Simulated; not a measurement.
**The vacancy V_Rb in Rb2SiF6 (Fm-3m) at charge +1**

One charge state (+1) of a vacancy in Rb2SiF6 (Fm-3m), run in a cell of 36 host atoms with 1 Rb taken out.

Method: plane-wave PAW DFT, PBEsol; relaxation and single points of a defect supercell at fixed charge in a uniform background.

### 1. Set-up

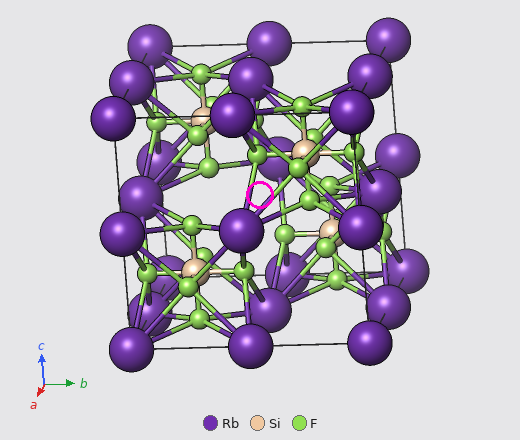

The cell as given, slightly off an axis (rubidium purple, silicon light orange, fluorine green). A ring marks the centre wherever it is empty. Bonds to atoms that aren't drawn are left out. Some periodic images of atoms are drawn too.

The cell holds 35 atoms: 7 Rb, 4 Si and 24 F. Its edges and angles: a = 8.419 Å, b = 8.419 Å, c = 8.419 Å, α = 90.0°, β = 90.0°, γ = 90.0°. It derives from Rb2SiF6 (space group Fm-3m). Nearest the centre at fractional (0.750, 0.250, 0.250): F31 at 3.00 Å, F30 at 3.00 Å, F35 at 3.00 Å, F34 at 3.00 Å, F24 at 3.00 Å, F19 at 3.00 Å, F14 at 3.00 Å, F16 at 3.00 Å. The cell carries charge +1.

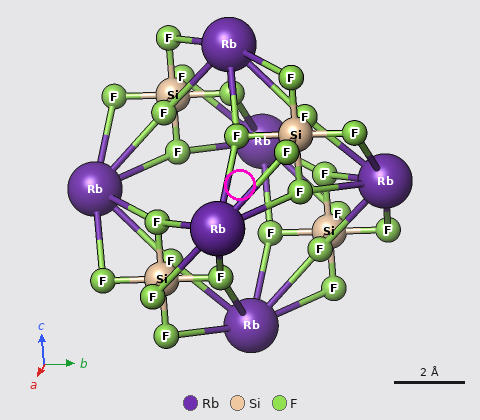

The atoms within 5 Å of the centre. A ring marks the centre wherever it is empty.

Known beforehand: the electronic dielectric constant, 1.95, and the static one, 5.55, computed on the host (DFPT, PBEsol).

The cell's shortest repeat is 8.4 Å.

Spin is on, and the cell's moment is fixed at 2 μB.

### 2. Geometry, PBEsol

Each atom starts 0.05 Å or so off its site in a random direction: a symmetric start keeps its symmetry, and would miss off-centre moves and Jahn–Teller distortions. Forces are taken at the zone centre alone. The cell holds 1 electron fewer than the neutral one, with a uniform background that keeps it neutral on the whole. The moment is locked at 2 μB to get this spin state; other moments, where tried, are runs of their own.

A first try with fixed occupations did not converge (60 cycles in all, 15 s). This run has a Fermi–Dirac width of 0.01 eV.

qp1_M2.relax_smeared/input.yaml reads:

```yaml
crystal:
  lattice:
    - [8.41925555, 0.0, 0.0]
    - [0.0, 8.41925555, 0.0]
    - [0.0, 0.0, 8.41925555]
  atoms:
    - { symbol: Rb, position: [0.25, 0.25, 0.75] }
    - { symbol: Rb, position: [0.25, 0.75, 0.25] }
    - { symbol: Rb, position: [0.75, 0.75, 0.75] }
    - { symbol: Rb, position: [0.25, 0.25, 0.25] }
    - { symbol: Rb, position: [0.25, 0.75, 0.75] }
    - { symbol: Rb, position: [0.75, 0.25, 0.75] }
    - { symbol: Rb, position: [0.75, 0.75, 0.25] }
    - { symbol: Si, position: [0.0, 0.0, 0.0] }
    - { symbol: Si, position: [0.0, 0.5, 0.5] }
    - { symbol: Si, position: [0.5, 0.0, 0.5] }
    - { symbol: Si, position: [0.5, 0.5, 0.0] }
    - { symbol: F, position: [0.0, 0.29734427, 0.5] }
    - { symbol: F, position: [0.0, 0.79734427, 0.0] }
    - { symbol: F, position: [0.5, 0.29734427, 0.0] }
    - { symbol: F, position: [0.5, 0.79734427, 0.5] }
    - { symbol: F, position: [0.0, 0.0, 0.20265573] }
    - { symbol: F, position: [0.0, 0.5, 0.70265573] }
    - { symbol: F, position: [0.5, 0.0, 0.70265573] }
    - { symbol: F, position: [0.5, 0.5, 0.20265573] }
    - { symbol: F, position: [0.0, 0.0, 0.79734427] }
    - { symbol: F, position: [0.0, 0.5, 0.29734427] }
    - { symbol: F, position: [0.5, 0.0, 0.29734427] }
    - { symbol: F, position: [0.5, 0.5, 0.79734427] }
    - { symbol: F, position: [0.0, 0.20265573, 0.0] }
    - { symbol: F, position: [0.0, 0.70265573, 0.5] }
    - { symbol: F, position: [0.5, 0.20265573, 0.5] }
    - { symbol: F, position: [0.5, 0.70265573, 0.0] }
    - { symbol: F, position: [0.29734427, 0.0, 0.5] }
    - { symbol: F, position: [0.29734427, 0.5, 0.0] }
    - { symbol: F, position: [0.79734427, 0.0, 0.0] }
    - { symbol: F, position: [0.79734427, 0.5, 0.5] }
    - { symbol: F, position: [0.20265573, 0.0, 0.0] }
    - { symbol: F, position: [0.20265573, 0.5, 0.5] }
    - { symbol: F, position: [0.70265573, 0.0, 0.5] }
    - { symbol: F, position: [0.70265573, 0.5, 0.0] }
  host:
    repeats: [1, 1, 1]
    atoms:
      - { symbol: Rb, position: [0.25, 0.25, 0.75] }
      - { symbol: Rb, position: [0.25, 0.75, 0.25] }
      # ... 34 more atoms of the perfect host
total_charge: 1
basis:
  ecutwfc: 420
  xc_grid: 2
hamiltonian:
  xc: pbesol
  pseudopotentials: { kind: paw, paw: { folder: soft_1 }, xc_functional: pbe }
kpoints:
  mp_grid: { grid: [1, 1, 1] }
magnetization:
  spin_polarized: true
  initial_magnetization: 2
  spin_locking: { lock_magnetization: hard }
scf:
  occupations: { method: fermi_dirac, width: 0.01 }
  max_iter: 60
output:
  forces: true
  charged_corrections:
    epsilon: 1.95
    static_epsilon: 5.55
    defect_position: [0.75, 0.25, 0.25]
relax:
  f_tol: 0.02
  max_steps: 80
  random_displacement: { amplitude: 0.05, seed: 6720 }
checkpoint:
  write: "../qp1_M2.relax_smeared.run"
  compress: false
  write_wavefunctions: true
  write_every: 100000
```

Started as:

```
> dft run input.yaml --threads 4 --pin off --max-ram 15073MiB --backend cpu --events-out ev --progress --plain --runs-dir out
```

Numbers of over 12 decimals in the logs are rounded to 6 here.

Log:

```text
[... repeated set-up lines and file paths are left out, and long positions are rounded to six places ...]
Engine: dft, aarch64-unknown-linux-gnu
Pseudopotentials: kind: paw
Pseudopotential: Rb, paw, valence charge 9, recommended cutoff 420 eV (normal), soft_1/Rb.paw
Pseudopotential: Si, paw, valence charge 4, recommended cutoff 420 eV (normal), soft_1/Si.paw
Pseudopotential: F, paw, valence charge 7, recommended cutoff 420 eV (normal), soft_1/F.paw
Functional definition: PBEsol
  exchange = pbesol_x
  correlation = pbesol_c
Crystal: 35 atoms, lattice volume = 596.789 Å³
Basis set: ecut = 420 eV, 11633 PW (Γ), exchange–correlation on 120×120×120 points (8 copies of the dense FFT grid, shifted against one another)
Bands: 159, of which v1, the nominal top of the filled ones, is band 123 counted from 1 (122 counted from 0)
Symmetry: 1 space group operations
k-points: 1
Non-local potential: Rb, projectors of the file, l = 0: 3, l = 1: 2, l = 2: 2
Non-local potential: Si, projectors of the file, l = 0: 2, l = 1: 2, l = 2: 1
Non-local potential: F, projectors of the file, l = 0: 2, l = 1: 2, l = 2: 1
PAW form: soft (Blöchl's): semilocal exchange-correlation on the pseudo side does not see the compensation charge
PAW frozen core: Rb, regenerated for the run's functional, and the local potential with it (the file was generated under x = pbe(κ = 0.804, μ = 0.219515), c = pbe(β = 0.066725))
PAW frozen core: Si, regenerated for the run's functional, and the local potential with it (the file was generated under x = pbe(κ = 0.804, μ = 0.219515), c = pbe(β = 0.066725))
PAW frozen core: F, regenerated for the run's functional, and the local potential with it (the file was generated under x = pbe(κ = 0.804, μ = 0.219515), c = pbe(β = 0.066725))
PAW one-centre angular grid: Rb, 110 points (default); XC on 64 Gauss nodes
PAW one-centre angular grid: Si, 110 points (default); XC on 64 Gauss nodes
PAW one-centre angular grid: F, 110 points (default); XC on 64 Gauss nodes
Initial density: superposition of atomic densities (chi_scale 0.1, normalization cell, long waves kept (reshape's long-wave potential 0.39 eV rms))
Starting moments: Σ|m| = 2 μB on 35 of 35 sites
Initial wavefunctions: pseudopotential atomic-orbital guess
Functional: x = pbesol(κ = 0.804, μ = 0.123457), c = pbesol(β = 0.046)
SCF iter   1: F=—  HF=-44276.837645 eV  |F-HF|=—  |Δ(HF+E_count)|=         —  Δρ=4.77e-2 (↑3.36e-2 ↓4.77e-2)  dr2=5.43e1  dr2_m=1.25e0  M=2.000 μB ∫|m|=2.093 μB  β_m=0.30  ethr=3.10e-3  ⟨swp⟩=7.0  Hψ=1486  notcnv=0  defer=40
preconditioner: auto → Resta (q_TF=auto, 2.354 Å⁻¹)  ε∞=3.2  [insulator: Δε(μ)=0.056 eV  Ē_g=15.496 eV  σ=0.010 eV  W_gap=0.88  n_scr=122 (ndim 8)  ℏωp=23.2 eV  f_vac=0.119  D(μ)=11.97/eV (n_scr^D=80)  ε∞_Penn≈3.2]
spin=Collinear: Resta preconditioning applied to the charge; magnetization (m = ρ↑ − ρ↓) channel mixes plain (no charge-response kernel on spin).
SCF iter   2: F=—  HF=-44266.667830 eV  |F-HF|=—  |Δ(HF+E_count)|=    1.02e1  Δρ=3.80e-2 (↑2.01e-2 ↓3.80e-2)  dr2=2.92e1  dr2_m=1.20e0  M=2.000 μB ∫|m|=2.139 μB  β_m=0.40  ethr=3.10e-3  ⟨swp⟩=3.0  Hψ=622  notcnv=0  defer=58
SCF iter   3: F=—  HF=-44262.933174 eV  |F-HF|=—  |Δ(HF+E_count)|=    3.73e0  Δρ=4.08e-2 (↑1.47e-2 ↓4.08e-2)  dr2=2.51e1  dr2_m=1.84e0  M=2.000 μB ∫|m|=2.212 μB  β_m=0.47  ethr=3.10e-3  ⟨swp⟩=3.0  Hψ=511  notcnv=0  defer=58
SCF iter   4: F=—  HF=-44260.178105 eV  |F-HF|=—  |Δ(HF+E_count)|=    2.76e0  Δρ=3.78e-2 (↑1.23e-2 ↓3.78e-2)  dr2=1.50e1  dr2_m=1.37e0  M=2.000 μB ∫|m|=2.240 μB  β_m=0.41  ethr=3.10e-3  ⟨swp⟩=3.0  Hψ=614  notcnv=0  defer=58
SCF iter   5: F=—  HF=-44257.444377 eV  |F-HF|=—  |Δ(HF+E_count)|=    2.73e0  Δρ=3.04e-2 (↑6.73e-3 ↓3.04e-2)  dr2=8.15e0  dr2_m=1.19e0  M=2.000 μB ∫|m|=2.251 μB  β_m=0.54  ethr=3.10e-3  ⟨swp⟩=4.0  Hψ=438  notcnv=0  defer=58
SCF iter   6: F=—  HF=-44257.100199 eV  |F-HF|=—  |Δ(HF+E_count)|=   3.44e-1  Δρ=3.22e-2 (↑7.40e-3 ↓3.22e-2)  dr2=9.07e0  dr2_m=1.13e0  M=2.000 μB ∫|m|=2.209 μB  β_m=0.44  ethr=3.10e-3  ⟨swp⟩=5.0  Hψ=500  notcnv=0  defer=52
SCF iter   7: F=—  HF=-44256.559531 eV  |F-HF|=—  |Δ(HF+E_count)|=   5.41e-1  Δρ=3.47e-2 (↑4.43e-3 ↓3.47e-2)  dr2=9.09e0  dr2_m=1.63e0  M=2.000 μB ∫|m|=2.327 μB  β_m=0.67  ethr=3.10e-3  ⟨swp⟩=4.0  Hψ=384  notcnv=0  defer=52
SCF iter   8: F=—  HF=-44256.882044 eV  |F-HF|=—  |Δ(HF+E_count)|=   3.23e-1  Δρ=3.88e-2 (↑4.44e-3 ↓3.88e-2)  dr2=1.37e1  dr2_m=1.85e0  M=2.000 μB ∫|m|=2.309 μB  β_m=0.49  ethr=3.10e-3  ⟨swp⟩=2.0  Hψ=382  notcnv=0  defer=52
SCF iter   9: F=—  HF=-44256.647347 eV  |F-HF|=—  |Δ(HF+E_count)|=   2.35e-1  Δρ=3.36e-2 (↑3.22e-3 ↓3.36e-2)  dr2=9.92e0  dr2_m=1.51e0  M=2.000 μB ∫|m|=2.325 μB  β_m=0.50  ethr=3.10e-3  ⟨swp⟩=2.0  Hψ=301  notcnv=0  defer=52
SCF iter  10: F=—  HF=-44256.417757 eV  |F-HF|=—  |Δ(HF+E_count)|=   2.30e-1  Δρ=2.79e-2 (↑3.15e-3 ↓2.79e-2)  dr2=5.75e0  dr2_m=9.98e-1  M=2.000 μB ∫|m|=2.233 μB  β_m=0.40  ethr=3.10e-3  ⟨swp⟩=1.0  Hψ=366  notcnv=0  defer=52
SCF iter  11: F=—  HF=-44256.289633 eV  |F-HF|=—  |Δ(HF+E_count)|=   1.28e-1  Δρ=1.98e-2 (↑2.62e-3 ↓1.98e-2)  dr2=3.89e0  dr2_m=4.92e-1  M=2.000 μB ∫|m|=2.223 μB  β_m=0.38  ethr=2.34e-3  ⟨swp⟩=2.0  Hψ=272  notcnv=0  defer=52
SCF iter  12: F=—  HF=-44256.227422 eV  |F-HF|=—  |Δ(HF+E_count)|=   6.22e-2  Δρ=2.08e-2 (↑1.90e-3 ↓2.08e-2)  dr2=4.77e0  dr2_m=5.62e-1  M=2.000 μB ∫|m|=2.221 μB  β_m=0.35  ethr=1.58e-3  ⟨swp⟩=1.5  Hψ=317  notcnv=0  defer=52
SCF iter  13: F=—  HF=-44256.207558 eV  |F-HF|=—  |Δ(HF+E_count)|=   1.99e-2  Δρ=1.66e-2 (↑2.00e-3 ↓1.66e-2)  dr2=1.89e0  dr2_m=3.56e-1  M=2.000 μB ∫|m|=2.213 μB  β_m=0.26  ethr=1.58e-3  ⟨swp⟩=2.0  Hψ=318  notcnv=0  defer=52
SCF iter  14: F=—  HF=-44256.174608 eV  |F-HF|=—  |Δ(HF+E_count)|=   3.30e-2  Δρ=9.87e-3 (↑1.52e-3 ↓9.87e-3)  dr2=6.45e-1  dr2_m=1.29e-1  M=2.000 μB ∫|m|=2.169 μB  β_m=0.26  ethr=7.67e-4  ⟨swp⟩=2.0  Hψ=269  notcnv=0  defer=52
SCF iter  15: F=—  HF=-44256.178729 eV  |F-HF|=—  |Δ(HF+E_count)|=   4.12e-3  Δρ=1.48e-2 (↑1.19e-3 ↓1.48e-2)  dr2=1.96e0  dr2_m=2.97e-1  M=2.000 μB ∫|m|=2.188 μB  β_m=0.22  ethr=2.62e-4  ⟨swp⟩=2.0  Hψ=332  notcnv=0  defer=52  recentre
SCF iter  16: F=—  HF=-44256.170606 eV  |F-HF|=—  |Δ(HF+E_count)|=   8.12e-3  Δρ=1.18e-2 (↑9.97e-4 ↓1.18e-2)  dr2=1.38e0  dr2_m=1.91e-1  M=2.000 μB ∫|m|=2.175 μB  β_m=0.19  ethr=2.62e-4  ⟨swp⟩=2.0  Hψ=268  notcnv=0  defer=52
SCF iter  17: F=—  HF=-44256.192546 eV  |F-HF|=—  |Δ(HF+E_count)|=   2.19e-2  Δρ=1.68e-2 (↑1.10e-3 ↓1.68e-2)  dr2=2.65e0  dr2_m=3.78e-1  M=2.000 μB ∫|m|=2.205 μB  β_m=0.14  ethr=2.62e-4  ⟨swp⟩=3.0  Hψ=282  notcnv=0  defer=52
[...]
SCF iter  23: F=-44256.578837 eV  HF=-44256.578837 eV  |F-HF|=3.07e-8  |Δ(HF+E_count)|=   1.00e-8  Δρ=3.34e-6 (↑2.27e-6 ↓3.34e-6)  dr2=7.34e-8  dr2_m=1.28e-8  M=2.000 μB ∫|m|=2.145 μB  ethr=4.07e-11  ⟨swp⟩=3.0  Hψ=774  notcnv=0
SCF 4 converged in 23 iterations: F = -44256.578837 eV  dr2 = 7.34e-8
relax step   4: F+E_penalty+E_count = -44256.57883744 eV  Δ(F+E_penalty+E_count) = -1.101e-3 eV  max|allowed force component| = 1.408e-3 eV/Å  Δτ_max = 0.0125 Å  (23 SCF iters, accepted)
NSCF: frozen V_eff on 1 k-points
the band table was solved once a step of the walk had ended and its energy, with any forces and stress, was formed, with the checks that follow a solve (1576 applications of the Hamiltonian). They found nothing against the state; [...]
SCF converged after 23 iterations
Stability checked in part: among states of this total moment the steps that led to this state did not find it unstable. No probe was made; neither looks for a lower state of another moment (fixed_total_moment; see scf.lower_state_search)
Magnetization: 2.0000 μB (124.0000 up, 122.0000 down)
Absolute magnetization: 2.1454 μB (∫|ρ↑−ρ↓|, with the PAW one-centre terms)
Spin contamination: 0.0010 ħ² per cell (⟨S²⟩ above its minimum at these occupations)
Per-site moments (μB) at R_I (Å): [(-0.000621063, 1.215116), (-0.000616186, 1.214329), (-0.000614624, 1.214744), [... 32 left out ...]
Free energy (F): -44256.578837 eV
Harris-Foulkes:  -44256.578837 eV  (|F-HF|=3.07e-8)
Internal energy: -44256.544761 eV  (E = F + TS)
E sigma→0 (E₀):  -44256.561799 eV
Entropy (-TS):   -0.034076 eV (-0.974 meV/atom)
Fermi energy:    -0.102245 (↑ 3.612690, ↓ -0.102245) eV
--- Per-component energies (eV) ---
  E_band       = -1844.748409
  E_kinetic    = 6201.259721
  E_local      = -22429.219114  (includes V_loc(G=0)·N_el)
  E_nonlocal   = 3498.212537
  E_hartree    = 8183.830330
  E_xc         = -2906.332134
  E_vxc        = -3444.887690  (∫ρ·V_xc dr)
  E_paw        = -24758.530684  (= ΣΔE_a)
  E_vpaw       = -2037.786336  (= ΣTr[D̂ρ^β])
  E_aug_tail   = 0.016635  (compensation charges beyond the density's cutoff)
  E_ewald      = -12047.792617
  E_core_change = 2.010566  (= ΣΔE_core)
  E_smearing   = -0.034076  (= −TS)
  E_closure    = 0.000000  (closes the sum)
  E_deformation_potential = 10.974119  (in the stress; not in F)
  Σ components = -44256.578837   (vs F -44256.578837, Δ=0.00e0)
--- Forces (eV/Å), atoms counted from 1 ---
  atom   1  Rb    -0.00131700     0.00049855     0.00010821
  atom   2  Rb    -0.00069062    -0.00013962    -0.00003650
  atom   3  Rb     0.00093952    -0.00032123     0.00007112
  atom   4  Rb    -0.00083035     0.00052153    -0.00015782
  atom   5  Rb    -0.00119720    -0.00020191     0.00063224
  atom   6  Rb     0.00081756     0.00024968    -0.00065127
  atom   7  Rb     0.00105068    -0.00019341     0.00026576
  atom   8  Si    -0.00132461     0.00068749    -0.00002563
  atom   9  Si     0.00064987     0.00024827    -0.00034870
  atom  10  Si     0.00005940    -0.00058293     0.00006542
  atom  11  Si     0.00028457    -0.00048299     0.00026860
  atom  12  F      0.00046509     0.00043174    -0.00078960
  atom  13  F     -0.00018690     0.00121556     0.00054468
  atom  14  F      0.00107657     0.00004554     0.00037226
  atom  15  F      0.00038648    -0.00000367    -0.00011483
  atom  16  F     -0.00072313     0.00063460    -0.00012301
  atom  17  F     -0.00047735     0.00006758    -0.00096531
  atom  18  F     -0.00032912     0.00066819    -0.00064049
  atom  19  F      0.00061219    -0.00101061     0.00042530
  atom  20  F     -0.00029351    -0.00083635     0.00049702
  atom  21  F      0.00046139    -0.00044939    -0.00041542
  atom  22  F      0.00028153     0.00082504    -0.00021333
  atom  23  F      0.00062648    -0.00005121     0.00016385
  atom  24  F     -0.00046087    -0.00037680     0.00066919
  atom  25  F     -0.00066292    -0.00053836    -0.00022455
  atom  26  F     -0.00042459     0.00001878    -0.00003630
  atom  27  F      0.00040759    -0.00081779     0.00051222
  atom  28  F      0.00107986     0.00026505     0.00008351
  atom  29  F      0.00140542    -0.00023372     0.00061638
  atom  30  F     -0.00030282     0.00021884     0.00055568
  atom  31  F      0.00020231    -0.00080261    -0.00111797
  atom  32  F     -0.00082665    -0.00004878     0.00017787
  atom  33  F      0.00007844     0.00034816    -0.00004880
  atom  34  F     -0.00088825     0.00113659    -0.00030147
  atom  35  F     -0.00003402    -0.00091700     0.00014599
  max |Σ_I F_I| component: 8.50e-5 eV/Å
--- Charged-cell corrections in eV (Makov–Payne, q = +1.000 e, ε = 5.550) ---
  F (periodic)     = -44256.578837  (uncorrected; the corrections below are reported, never added to it)
  E_corr1          = +0.437180  (monopole, q²α_M/2εL)
  F Makov-Payne    = -44256.141658  (F + E_corr1; no measured alignment; for a localised charge, not one spread in a band: unchecked)
  no potential alignment in this run, which stands beside a crystal: run the host's input off dft write-host-input, and read the two finished runs by dft place-levels (neither reads a slab, a wire or a sheet, whose cell leaves a vacuum)
--- Band table (eV) ---
  k-point 0 ↑: bands = ["-22.2817", "-22.0209", "-22.0207", "-21.9501", [... 151 left out ...] "13.0219", "13.0226", "13.0230", "13.1174"]
  k-point 0 ↓: bands = ["-22.2346", "-22.0188", "-22.0186", "-21.9495", [... 151 left out ...] "13.0354", "13.0361", "13.0365", "13.1335"]
--- Relaxed structure (4 steps of the walk, 4 accepted, 0 SCFs on fresh bases) ---
  F+E_penalty+E_count = -44256.57883744 eV   max|allowed force component| = 1.408e-3 eV/Å
  atoms:
    - { symbol: Rb, position: [0.250471, 0.249471, 0.749618] }
    - { symbol: Rb, position: [0.250293, 0.749499, 0.249781] }
    - { symbol: Rb, position: [0.750294, 0.749598, 0.749744] }
    - { symbol: Rb, position: [0.250407, 0.249506, 0.249756] }
    - { symbol: Rb, position: [0.250413, 0.749570, 0.749471] }
    - { symbol: Rb, position: [0.750260, 0.249495, 0.750048] }
    - { symbol: Rb, position: [0.750283, 0.749521, 0.249634] }
    - { symbol: Si, position: [0.002870, -0.002843, -0.002649] }
    - { symbol: Si, position: [0.002461, 0.501734, 0.502143] }
    - { symbol: Si, position: [0.498195, -0.002760, 0.501932] }
    - { symbol: Si, position: [0.497805, 0.501996, -0.002656] }
    - { symbol: F, position: [0.005242, 0.301293, 0.505123] }
    - { symbol: F, position: [0.004242, 0.794003, -0.004174] }
    - { symbol: F, position: [0.494875, 0.301545, -0.005491] }
    - { symbol: F, position: [0.496646, 0.794079, 0.503352] }
    - { symbol: F, position: [0.005826, -0.005888, 0.197794] }
    - { symbol: F, position: [0.004072, 0.503182, 0.705296] }
    - { symbol: F, position: [0.496779, -0.004168, 0.705096] }
    - { symbol: F, position: [0.494810, 0.505028, 0.197786] }
    - { symbol: F, position: [0.004231, -0.004109, 0.794194] }
    - { symbol: F, position: [0.005216, 0.504642, 0.301699] }
    - { symbol: F, position: [0.495247, -0.005732, 0.301492] }
    - { symbol: F, position: [0.496479, 0.503292, 0.794189] }
    - { symbol: F, position: [0.005807, 0.197610, -0.005476] }
    - { symbol: F, position: [0.004051, 0.704897, 0.503497] }
    - { symbol: F, position: [0.495389, 0.197675, 0.504860] }
    - { symbol: F, position: [0.496405, 0.705150, -0.004159] }
    - { symbol: F, position: [0.295025, -0.004046, 0.503331] }
    - { symbol: F, position: [0.294652, 0.503384, -0.004131] }
    - { symbol: F, position: [0.802419, -0.005759, -0.005553] }
    - { symbol: F, position: [0.802027, 0.504851, 0.505277] }
    - { symbol: F, position: [0.206018, -0.004249, -0.004083] }
    - { symbol: F, position: [0.205627, 0.502980, 0.503352] }
    - { symbol: F, position: [0.698637, -0.005849, 0.504884] }
    - { symbol: F, position: [0.698257, 0.504940, -0.005518] }
```

Elapsed: 37 s, on 4 threads of Arm Neoverse V2, shared host; peak memory 0.86 GiB.

(Part 1 of 2 ends here.)

[Logs are printed without paths, hosts, clocks, repeated set-up lines and the standing remarks that a program may print on its own settings, such as how far it seeks lower states.]

[Hosts, paths, dates, database ids (printed as entryN), source tags and the programs' standing remarks are cut or masked in the printed files.]

[A defect's name tells the site on which it was built; relaxed atoms can leave that site.]

[For some hosts the program warned that the k-mesh of the response run may be too coarse for force constants and the static dielectric constant; such warnings are not shown here.]
